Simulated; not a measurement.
# Neighbours in K₂PtBr₆, shell by shell

K₂PtBr₆ in the cubic space group Fm3̄m, with a = 9.981 Å. The picture shows the structure after relaxing cell and atoms with LDA.

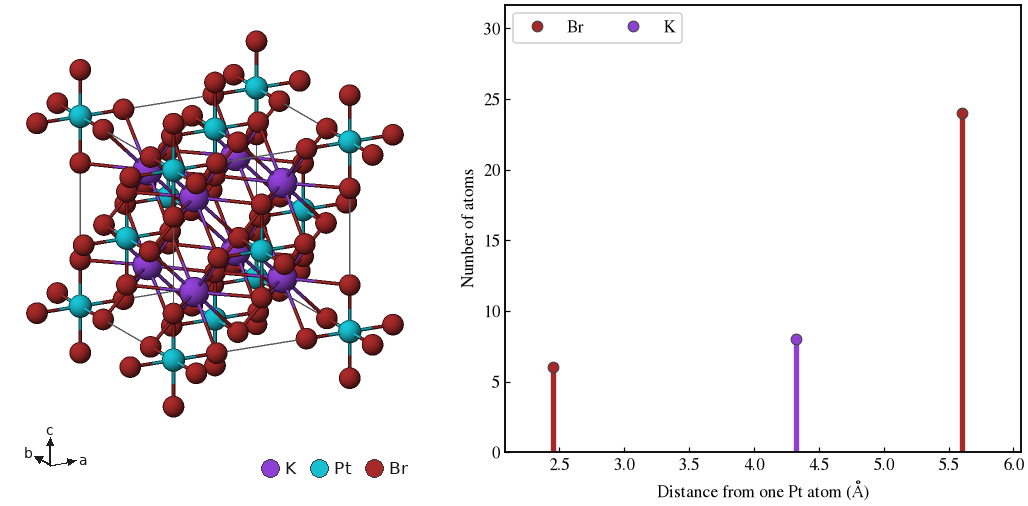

Counting outward from one Pt, the atoms come in shells: 6 Br at 2.45 Å, 8 K at 4.32 Å and 24 Br at 5.60 Å. A pair distribution function has its peaks at these distances, each broadened by the atoms' motion.

| distance (Å) | element | atoms |
| --- | --- | --- |
| 2.449 | Br | 6 |
| 4.322 | K | 8 |
| 5.600 | Br | 24 |

Cost of the run (cell relaxation, LDA, K2PtBr6, 9 atoms, k-mesh 5×5×5, cutoff 420 eV): 32 s of wall time on 1 thread of Intel Xeon Platinum 8488C (Sapphire Rapids), shared host.
